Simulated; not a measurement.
# Phonons of CuCl (F-43m) against volume, part 2 of 2

Aim: how the phonons of CuCl (F-43m) shift with volume, and the thermal expansion that follows.

DFT LDA, scalar-relativistic, plane waves, PAW; PAW set soft_1.

So far, highest frequency on the path or at a solved wavevector (cm⁻¹): step 2 (the dispersion) 289.

## 4. Phonons at the other volume, volume ratio 0.97

The phonons are repeated at this volume on the same k and q meshes.

Contents of input.yaml:

```yaml
crystal:
  lattice:
    - [1.8224441635, 1.0521886284, 2.9757861045]
    - [-1.8224441635, 1.0521886284, 2.9757861045]
    - [0.0, -2.1043772567, 2.9757861046]
  atoms:
    - { symbol: Cu, position: [0.9914895357, 0.9914895357, 0.9914895357] }
    - { symbol: Cl, position: [0.2415104643, 0.2415104643, 0.2415104643] }
kpoints:
  mp_grid: { grid: [9, 9, 9] }
hamiltonian:
  xc: lda
  pseudopotentials: { kind: paw, paw: { folder: soft_1 }, xc_functional: pbe }
scf:
  occupations: { method: fixed }
output:
  eigenvalues: true
phonons:
  method: dfpt
  dielectric: true
  rigid_motions: translations
  qmesh: [3, 3, 3]
  temperatures: { t_max: 1000, t_step: 50 }
  qpath:
    path:
      - [[0.0, 0.0, 0.0], [0.5, 0.49997169, -2.831e-05], [0.62499292, 0.62495753, 0.24996461]]
      - [[0.74997877, 0.3749363, 0.37495753], [0.0, 0.0, 0.0], [0.49998584, 0.49995753, 0.49997169], [0.74998584, 0.49994338, 0.24995753], [0.5, 0.49997169, -2.831e-05]]
    npoints: 10
```

Run with:

```
$ dft run input.yaml --threads 4 --pin off --max-ram 10240MiB --backend cpu --events-out ev --progress --plain --runs-dir out
```

Numbers of over 12 decimals in the logs are rounded to 6 here.

The log of the run:

```text
[...]
Crystal: 2 atoms, lattice volume = 34.237 Å³
Basis set: ecut = 420 eV, 645 PW (Γ), exchange–correlation on 50×50×50 points (8 copies of the dense FFT grid, shifted against one another)
Bands: 17, of which v1, the nominal top of the filled ones, is band 13 counted from 1 (12 counted from 0)
Symmetry: 6 space group operations
k-points: 205 of 729 (irreducible under 2 space group operations, time reversal used)
[...]
SCF iter   1: F=—  HF=-7601.180373 eV  |F-HF|=—  |Δ(HF+E_count)|=         —  Δρ=8.86e-2  dr2=2.47e0  ethr=3.10e-3  ⟨swp⟩=4.7  Hψ=15948  notcnv=0  defer=389
[...]
SCF iter  10: F=-7600.567078 eV  HF=-7600.567078 eV  |F-HF|=1.82e-11  |Δ(HF+E_count)|=   6.15e-9  Δρ=6.27e-7  dr2=7.78e-11  ethr=1.00e-12  ⟨swp⟩=7.1  Hψ=23768  notcnv=0
SCF 1 converged in 10 iterations: F = -7600.567078 eV  dr2 = 7.78e-11
[...]
NSCF: frozen V_eff on 8 k-points
DFPT response loops at Γ: preconditioner auto → none (the input reference at scf.mixing.eps_inf says where Resta's filter doesn't serve); β = 0.50; Broyden in place of MSR1
── the response to a field inside a basis, on 16×16×16 k-points: an SCF that follows is theirs, and a resumed run solves both again ──
Bands: 14, of which v1, the nominal top of the filled ones, is band 13 counted from 1 (12 counted from 0)
k-points: 408 of 4096 (time reversal used)
[...]
Eigensolver: Dense (408 Hₖ)
SCF iter   1: F=—  HF=-7600.566933 eV  |F-HF|=—  |Δ(HF+E_count)|=         —  Δρ=2.47e-4  dr2=5.65e-6  ethr=1.00e-1
[...]
SCF iter   4: F=-7600.566930 eV  HF=-7600.566931 eV  |F-HF|=1.01e-8  |Δ(HF+E_count)|=   3.14e-5  Δρ=1.97e-5  dr2=5.27e-8  ethr=2.17e-8
SCF 1 converged in 4 iterations: F = -7600.566930 eV  dr2 = 5.27e-8
[...]
SCF converged after 10 iterations
Free energy (F): -7600.567078 eV
[...]
Internal energy: -7600.567078 eV  (E = F + TS)
E sigma→0 (E₀):  -7600.567078 eV
Fermi energy:    8.906668 eV
[...]
--- Band table (eV; the first three rows and the last of 205) ---
  k-point 0: bands = [... 9 lower, 6.7945, 8.9065, 8.9067, 8.9067, 9.6191, 15.4341, 15.4341, 15.4355]
  k-point 1: bands = [... 9 lower, 6.7838, 8.4671, 8.8215, 8.8216, 10.2505, 15.1913, 15.6294, 15.6305]
  k-point 2: bands = [... 9 lower, 6.7769, 7.8577, 8.6041, 8.6042, 11.1975, 14.9687, 15.9801, 15.9807]
  k-point 204: bands = [... 9 lower, 6.8609, 7.0032, 7.9108, 8.0689, 12.3987, 15.1666, 16.2301, 16.5650]
--- Phonons (Γ-DFPT): 4 representative perturbations + reference, on 205 of 729 k-points (Σ response iterations 12) ---
  k mesh reduced under 2 symmetry operations, with k and −k counted as one. Each operation leaves every solved perturbation unchanged. A smaller set is not considered because the run solves the response to a homogeneous field
  ASR residual: 4.900e-4 → 0.000e0 eV/Å²; symmetrization residual: 4.023e-6 eV/Å²
  ASR residual per site (eV/Å²): 4.90e-4 6.57e-5
  Γ frequencies (cm⁻¹): 0.00 0.00 0.00 209.31 209.38 209.38
  ε∞ (high-frequency dielectric tensor):
        5.588642    -0.000000    -0.000000
       -0.000000     5.588642    -0.000000
       -0.000000    -0.000000     5.579946
  ε⁰ (static dielectric tensor: ions relaxed, cell fixed):
        6.916359    -0.000000    -0.000000
       -0.000000     6.916359    -0.000000
       -0.000000    -0.000000     6.905471
  ε⁰ − ε∞ (ionic part):
        1.327717    -0.000000    -0.000000
       -0.000000     1.327717    -0.000000
       -0.000000    -0.000000     1.325525
  softest optical mode at Γ: 209.31 cm⁻¹; the repairs (sum rule, projections) moved no ω² at Γ by more than (1.51 cm⁻¹)²
  Born effective charges Z* (e; rows j = field, columns β = displacement):
    site 0:
         0.95999   -0.00000   -0.00000
        -0.00000    0.95999   -0.00000
        -0.00000   -0.00000    0.95888
    site 1:
        -0.95999    0.00000    0.00000
         0.00000   -0.95999    0.00000
         0.00000    0.00000   -0.95888
  Z* charge neutrality: 8.776e-5 e pre-enforcement
  solved inside a basis spanned on kpoints, on 16×16×16 k-points, its susceptibility summed on 20×20×20: ε∞ is read to err by 2.1e-2, Z* by 2.0e-2 e (field_mesh: kpoints solves on kpoints); Z* is corrected for what the basis lacks
  optical modes at Γ without the LO–TO term, one row a degenerate level:
      ω (cm⁻¹)  modes    IR ((D/Å)²/amu)
        209.31      1             0.9322
        209.38      2             1.8687
  optical modes at Γ + LO–TO along q̂ = [1.0000, 0.0000, 0.0000]:
      ω (cm⁻¹)  modes    IR ((D/Å)²/amu)
        209.31      1             0.9322
        209.38      1             0.9344
        232.93      1             0.9344
  optical modes at Γ + LO–TO along q̂ = [0.0000, 1.0000, 0.0000]:
      ω (cm⁻¹)  modes    IR ((D/Å)²/amu)
        209.31      1             0.9322
        209.38      1             0.9344
        232.93      1             0.9344
  optical modes at Γ + LO–TO along q̂ = [0.0000, 0.0000, 1.0000]:
      ω (cm⁻¹)  modes    IR ((D/Å)²/amu)
        209.38      2             1.8687
        232.85      1             0.9322
--- Phonons (arbitrary-q DFPT): 6 irreducible q on the 3×3×3 mesh ---
[...]
interpolated dispersion: 63 rows × 6 modes
[...]
```

It took 1.7 min on 4 threads of Intel Xeon 6975P-C (Granite Rapids), shared host; peak memory 1.7 GiB.

This step gave:

```yaml
sum_rule_residual_before_enforcement: 4.90e-4 eV/Å²
miss_of_the_charge_sum_rule: 8.78e-5 e
estimated_error_of_the_dielectric_tensor: 0.02134
estimated_error_of_the_born_charges: 0.01952 e
highest_frequency_on_the_path_or_at_a_solved_wavevector: 305.7 cm⁻¹
mean_frequency: 167.4 cm⁻¹
debye_temperature_second_moment: 366 K
logarithmic_mean_frequency: 122.8 cm⁻¹
highest_optical_mode_at_the_zone_centre_no_lo_to_term: 209.4 cm⁻¹
lowest_optical_zone_centre_mode: 209.3 cm⁻¹
mean_high_frequency_dielectric_constant: 5.586
largest_born_charge_third_of_the_trace: 0.9596 e
mean_static_dielectric_constant: 6.913
top_of_the_zone_centre_spectrum_with_the_field: 232.9 cm⁻¹
lowest_mode_on_the_q_mesh_acoustic_modes_at_gamma_apart: 29.57 cm⁻¹
zero_point_energy_per_atom: 31.14 meV
```

Frequencies (cm⁻¹) solved at each irreducible wavevector; negative means imaginary. Frequencies by wavevector, by row:

| q in reciprocal lattice units | star | mode 1 | mode 2 | mode 3 | mode 4 | mode 5 | mode 6 |
| --- | --- | --- | --- | --- | --- | --- | --- |
| 0 0 0 | 1 | 0 | 0 | 0 | 209.3 | 209.4 | 209.4 |
| 0 0 0.3333 | 6 | 29.6 | 29.6 | 119 | 236.4 | 236.4 | 286.3 |
| 0 0.3333 0.3333 | 6 | 38.7 | 38.7 | 132.7 | 262.7 | 262.8 | 275.4 |
| 0 0.3333 -0.3333 | 6 | 37.3 | 55 | 140.6 | 261 | 279.3 | 292.2 |
| 0.3333 0.3333 0.3333 | 2 | 29.6 | 29.6 | 119 | 236.4 | 236.4 | 286.3 |
| 0.3333 0.3333 -0.3333 | 6 | 37.3 | 55 | 140.6 | 261.1 | 279.2 | 292.2 |

The highest optical mode at the zone centre (no LO-TO term) is 209.4 cm⁻¹, +19.2 cm⁻¹ against the base run.

## 5. Relaxing at another volume, volume ratio 1.03

The volume is scaled by 1.03 and held, while shape and atoms relax as far as symmetry allows. The modes can then be followed against volume.

input.yaml, the sections that differ from step 4:

```yaml
crystal:
  lattice:
    - [1.8592711393, 1.0734506928, 3.0359191968]
    - [-1.8592711393, 1.0734506928, 3.0359191968]
    - [0.0, -2.1469013856, 3.0359191968]
  atoms:
    - { symbol: Cu, position: [0.9914895357, 0.9914895357, 0.9914895357] }
    - { symbol: Cl, position: [0.2415104643, 0.2415104643, 0.2415104643] }
output:
  forces: true
  stress: true
  eigenvalues: true
relax:
  adjacent_minimum: "off"
  f_tol: 0.001
  max_steps: 60
  cell: { stress_tol: 0.01, fix: [volume] }
# kpoints, hamiltonian, scf: as in step 4
# phonons: removed
```

The log of the run:

```text
[...]
Crystal: 2 atoms, lattice volume = 36.355 Å³
Basis set: ecut = 420 eV, 725 PW (Γ)
Bands: 17, of which v1, the nominal top of the filled ones, is band 13 counted from 1 (12 counted from 0)
Symmetry: 6 space group operations
[...]
k-points: 85 of 729 (time reversal used)
[...]
--- Relaxed structure (1 steps of the walk, 1 accepted, 1 SCFs on fresh bases) ---
[...]
cell:  # Å, volume = 36.3552 Å³
    - [1.859271, 1.073451, 3.0359191968]
    - [-1.859271, 1.073451, 3.0359191968]
    - [0.0, -2.146901, 3.0359191968]
  atoms:
    - { symbol: Cu, position: [0.9914895357, 0.9914895357, 0.9914895357] }
    - { symbol: Cl, position: [0.2415104643, 0.2415104643, 0.2415104643] }
[key lines of the parts left out:]
SCF converged after 7 iterations
Free energy (F): -7600.567998 eV
Fermi energy:    8.007426 eV
P = ⅓ Tr σ = -2.0401 GPa (-20.401 kbar)
```

Elapsed: 1.7 s, on 4 threads; peak memory 0.44 GiB.

Little changed from the start: no atom moved by 0.005 Å and no cell edge by 0.1 %.

Numbers from this step:

| Item | Value |
| --- | --- |
| pressure | -2.040 GPa |
| gap on the k-mesh | 0.5716 eV |
| volume per atom | 18.18 Å³ |
| direct gap on mesh | 0.5716 eV |

## 6. Phonons at the other volume, volume ratio 1.03

The phonons are repeated at this volume on the same k and q meshes.

input.yaml, the sections that differ from step 5:

```yaml
output:
  eigenvalues: true
phonons:
  method: dfpt
  dielectric: true
  rigid_motions: translations
  qmesh: [3, 3, 3]
  temperatures: { t_max: 1000, t_step: 50 }
  qpath:
    path:
      - [[0.0, 0.0, 0.0], [0.5, 0.49997169, -2.831e-05], [0.62499292, 0.62495753, 0.24996461]]
      - [[0.74997877, 0.3749363, 0.37495753], [0.0, 0.0, 0.0], [0.49998584, 0.49995753, 0.49997169], [0.74998584, 0.49994338, 0.24995753], [0.5, 0.49997169, -2.831e-05]]
    npoints: 10
# crystal, kpoints, hamiltonian, scf: as in step 5
# relax: removed
```

The log of the run:

```text
[...]
Crystal: 2 atoms, lattice volume = 36.355 Å³
Basis set: ecut = 420 eV, 725 PW (Γ), exchange–correlation on 50×50×50 points (8 copies of the dense FFT grid, shifted against one another)
Bands: 17, of which v1, the nominal top of the filled ones, is band 13 counted from 1 (12 counted from 0)
Symmetry: 6 space group operations
[...]
ω (cm⁻¹)  modes    IR ((D/Å)²/amu)
[...]
171.54      1             1.1135
        202.46      1             1.1135
  optical modes at Γ + LO–TO along q̂ = [0.0000, 0.0000, 1.0000]:
      ω (cm⁻¹)  modes    IR ((D/Å)²/amu)
        171.54      2             2.2270
        202.38      1             1.1084
--- Phonons (arbitrary-q DFPT): 6 irreducible q on the 3×3×3 mesh ---
[...]
interpolated dispersion: 63 rows × 6 modes
[...]
[key lines of the parts left out:]
SCF converged after 11 iterations
Free energy (F): -7600.567999 eV
Fermi energy:    8.007425 eV
```

Elapsed: 1.8 min, on 4 threads; peak memory 1.7 GiB; 6.6 min of CPU time.

Numbers from this step:

```
sum-rule residual before enforcement                    : 1.06e-4 eV/Å²
miss of the charge sum rule                             : 5.36e-4 e
estimated error of the dielectric tensor                : 0.03172
estimated error of the Born charges                     : 0.02001 e
highest frequency on the path or at a solved wavevector : 273.6 cm⁻¹
mean frequency                                          : 150.1 cm⁻¹
Debye temperature (second moment)                       : 321 K
logarithmic mean frequency                              : 119 cm⁻¹
highest optical mode at the zone centre (no LO-TO term) : 171.5 cm⁻¹
lowest optical zone-centre mode                         : 171.5 cm⁻¹
mean high-frequency dielectric constant                 : 5.643
largest Born charge (third of the trace)                : 1.047 e
mean static dielectric constant                         : 7.860
top of the zone-centre spectrum with the field          : 202.5 cm⁻¹
lowest mode on the q mesh (acoustic modes at Γ apart)   : 37.73 cm⁻¹
zero-point energy per atom                              : 27.91 meV
```

Frequencies (cm⁻¹) solved at each irreducible wavevector; negative means imaginary. Frequencies by wavevector, by row:

| q in reciprocal lattice units | star | mode 1 | mode 2 | mode 3 | mode 4 | mode 5 | mode 6 |
| --- | --- | --- | --- | --- | --- | --- | --- |
| 0 0 0 | 1 | 0 | 0 | 0 | 171.5 | 171.5 | 171.5 |
| 0 0 0.3333 | 6 | 37.7 | 37.7 | 108.3 | 199.1 | 199.1 | 254.7 |
| 0 0.3333 0.3333 | 6 | 48.3 | 48.3 | 116.3 | 225.8 | 225.8 | 246.4 |
| 0 0.3333 -0.3333 | 6 | 47 | 57.6 | 123.7 | 224.1 | 249.3 | 257 |
| 0.3333 0.3333 0.3333 | 2 | 37.7 | 37.7 | 108.2 | 199.1 | 199.1 | 254.7 |
| 0.3333 0.3333 -0.3333 | 6 | 47 | 57.6 | 123.7 | 224.2 | 249.3 | 257 |

The highest optical mode at the zone centre (no LO-TO term) is 171.5 cm⁻¹, -18.7 cm⁻¹ against the base run.

The log warns of the k mesh: “the force constants stand on the 9×9×9 k-mesh, whose period is 13.82 times the interband length at k = (0.0000, 0.0000, 0.0000), direct gap 0.572 eV, under 14: take them and everything formed from them as unconverged”.

## 7. Grüneisen parameters

The Grüneisen parameter of a mode is minus the logarithmic change of its frequency with volume, −d ln ω / d ln V; weighted by heat capacity it gives the expansion.

Numbers from this step:

```yaml
bulk_modulus: 74.8 GPa
```

Phonon branches along the path, in cm⁻¹:

| point | branch 1 | branch 2 | branch 3 | branch 4 | branch 5 | branch 6 |
| --- | --- | --- | --- | --- | --- | --- |
| Γ | 0 | 0 | 0 | 190 | 190 | 217 |
| X | 50 | 50 | 136 | 259 | 259 | 279 |
| U | 46 | 55 | 134 | 249 | 268 | 272 |
| jump to K | 46 | 55 | 134 | 249 | 268 | 272 |
| Γ | 0 | 0 | 0 | 190 | 190 | 217 |
| L | 40 | 40 | 122 | 225 | 225 | 289 |
| W | 41 | 60 | 136 | 258 | 265 | 270 |
| X | 50 | 50 | 136 | 259 | 259 | 279 |

The same for volume x 0.97:

| point | branch 1 | branch 2 | branch 3 | branch 4 | branch 5 | branch 6 |
| --- | --- | --- | --- | --- | --- | --- |
| Γ | 0 | 0 | 0 | 209 | 209 | 233 |
| X | 44 | 44 | 146 | 278 | 278 | 294 |
| U | 40 | 52 | 144 | 268 | 283 | 291 |
| K | 40 | 52 | 144 | 268 | 283 | 291 |
| Γ | 0 | 0 | 0 | 209 | 209 | 233 |
| L | 34 | 34 | 128 | 244 | 244 | 306 |
| W | 35 | 58 | 145 | 277 | 279 | 288 |
| X | 44 | 44 | 146 | 278 | 278 | 294 |

The same for volume x 1.03:

| point | branch 1 | branch 2 | branch 3 | branch 4 | branch 5 | branch 6 |
| --- | --- | --- | --- | --- | --- | --- |
| Γ | 0 | 0 | 0 | 172 | 172 | 202 |
| X | 54 | 54 | 127 | 241 | 241 | 265 |
| U | 50 | 56 | 126 | 231 | 253 | 256 |
| K | 50 | 56 | 126 | 231 | 253 | 256 |
| Γ | 0 | 0 | 0 | 172 | 172 | 202 |
| L | 43 | 43 | 116 | 207 | 207 | 274 |
| W | 45 | 61 | 127 | 241 | 251 | 252 |
| X | 54 | 54 | 127 | 241 | 241 | 265 |

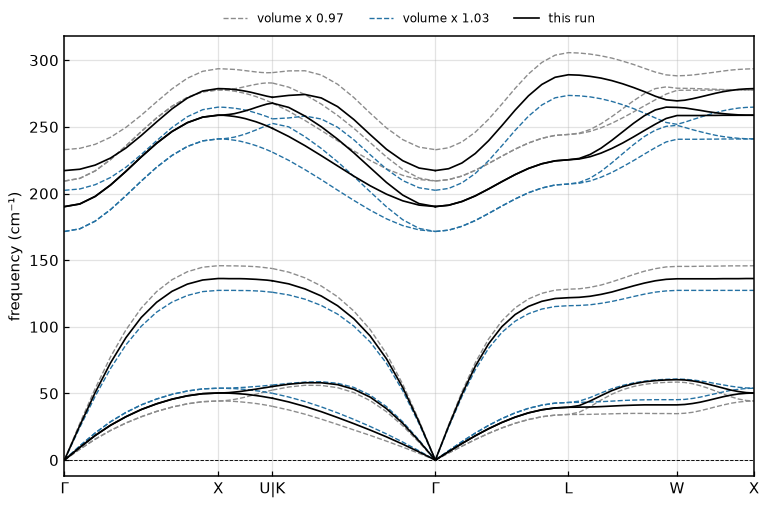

Phonon branches along the path; dashed: volume x 0.97 and volume x 1.03.

Mode Grueneisen parameter -dln(w)/dln(V), modes matched by rank; at Γ the acoustic branches take the value of a neighbouring point of the path. The mode Grüneisen parameters at the labelled points ():

| point | branch 1 | branch 2 | branch 3 | branch 4 | branch 5 | branch 6 |
| --- | --- | --- | --- | --- | --- | --- |
| Γ | -4.48 | -4.48 | 1.92 | 3.32 | 3.33 | 2.34 |
| X | -3.27 | -3.27 | 2.26 | 2.37 | 2.36 | 1.72 |
| U | -3.63 | -1.16 | 2.20 | 2.47 | 1.89 | 2.12 |
| jump to K | -3.63 | -1.16 | 2.20 | 2.47 | 1.89 | 2.12 |
| Γ | -5.51 | -2.00 | 1.40 | 3.33 | 3.33 | 2.34 |
| L | -3.89 | -3.89 | 1.69 | 2.75 | 2.75 | 1.85 |
| W | -4.39 | -0.64 | 2.20 | 2.36 | 1.76 | 2.25 |
| X | -3.27 | -3.27 | 2.26 | 2.37 | 2.36 | 1.72 |

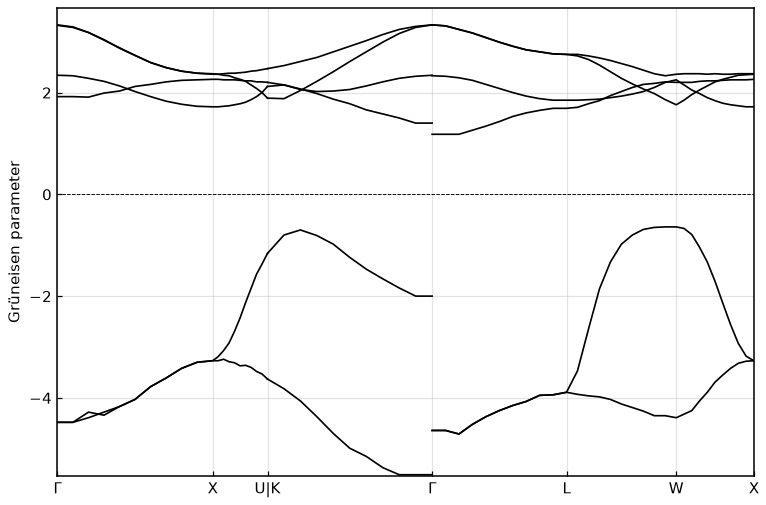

Mode grüneisen parameters along the path.

(dS/dlnV)/C_V. The thermodynamic Grueneisen parameter by temperature:

| temperature (K) | thermodynamic Grueneisen parameter |
| --- | --- |
| 50 | -1.78 |
| 100 | -0.346 |
| 150 | 0.12 |
| 200 | 0.299 |
| 250 | 0.384 |
| 300 | 0.43 |
| 350 | 0.459 |
| 400 | 0.477 |
| 450 | 0.489 |
| 500 | 0.498 |
| 550 | 0.505 |
| 600 | 0.511 |
| 650 | 0.514 |
| 700 | 0.518 |
| 750 | 0.52 |
| 800 | 0.522 |
| 850 | 0.524 |
| 900 | 0.526 |
| 950 | 0.526 |
| 1000 | 0.527 |

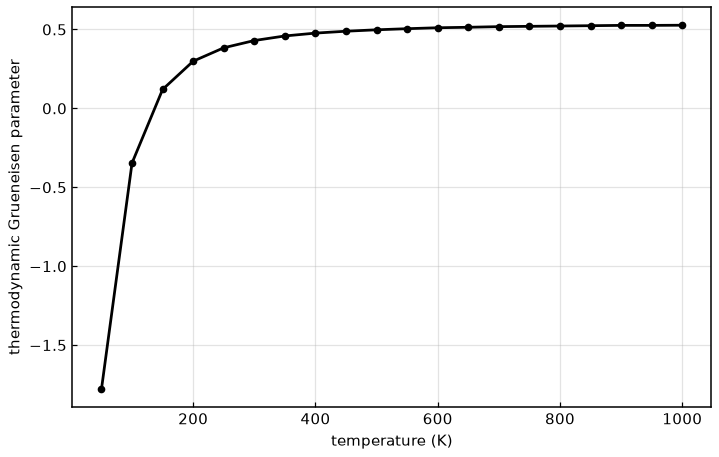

Thermodynamic Grueneisen parameter against temperature.

Gamma C_V/(B V) at the static volume. Volume expansion against temperature:

| temperature (K) | volume expansion (1e-6/K) |
| --- | --- |
| 50 | -21.2 |
| 100 | -6.98 |
| 150 | 3 |
| 200 | 8.17 |
| 250 | 11 |
| 300 | 12.7 |
| 350 | 13.7 |
| 400 | 14.4 |
| 450 | 14.9 |
| 500 | 15.3 |
| 550 | 15.6 |
| 600 | 15.8 |
| 650 | 15.9 |
| 700 | 16.1 |
| 750 | 16.1 |
| 800 | 16.2 |
| 850 | 16.3 |
| 900 | 16.4 |
| 950 | 16.4 |
| 1000 | 16.4 |

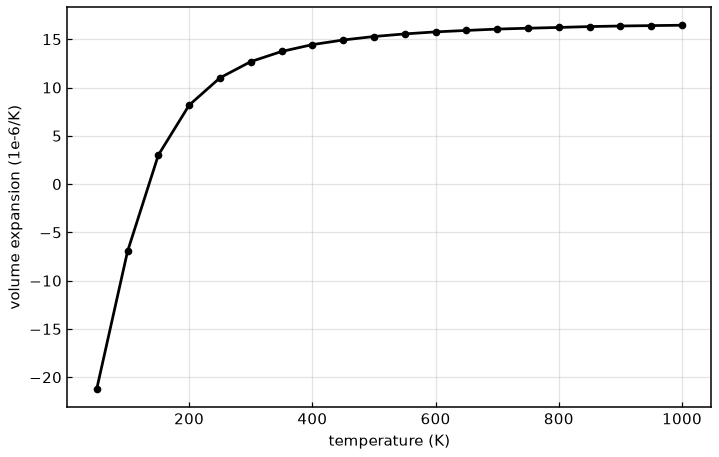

Volume expansion against temperature.

## 8. What came out

- bulk modulus: 74.8 GPa
- gap deformation potential: -2.35 eV
- thermodynamic Grüneisen parameter at 300 K: 0.43
- volume expansion at 300 K, estimated: 12.68 × 10⁻⁶ K⁻¹

What this shows: By this estimate the volume grows by 12.7 × 10⁻⁶ per kelvin at 300 K. Without the field, the highest optical mode at Γ goes from 209 to 172 cm⁻¹ as the cell grows, a Grüneisen parameter of 3.32. Mode parameters on the path run from -5.5 to 3.3, with a median of 2.0. Modes with negative values stiffen as the cell grows and pull against the expansion. Branches are matched by rank, so values near crossings are rough. The expansion is the Grüneisen estimate at the static volume, with the static bulk modulus. With the field response the log warns that the k mesh is coarse for the force constants too, so the frequencies may not be converged. The relaxed cell left the space group of the starting entry, even within 0.1 Å, so it may not be the phase that the entry, or a measurement on it, describes. The program warns that the interpolation holds no quadrupole term, so branches close to Γ can be off in this crystal. In at least one run the field response is not settled by the k meshes in reach, so its dielectric tensor, Born charges and longitudinal modes are rough. The PAW files were made for PBE and serve the other functionals too.

[Logs are printed without paths, hosts, clocks, repeated set-up lines and the standing remarks that a program may print on its own settings, such as how far it seeks lower states.]

[Hosts, paths, dates, database ids (printed as entryN), source tags and the programs' standing remarks are cut or masked in the printed files.]
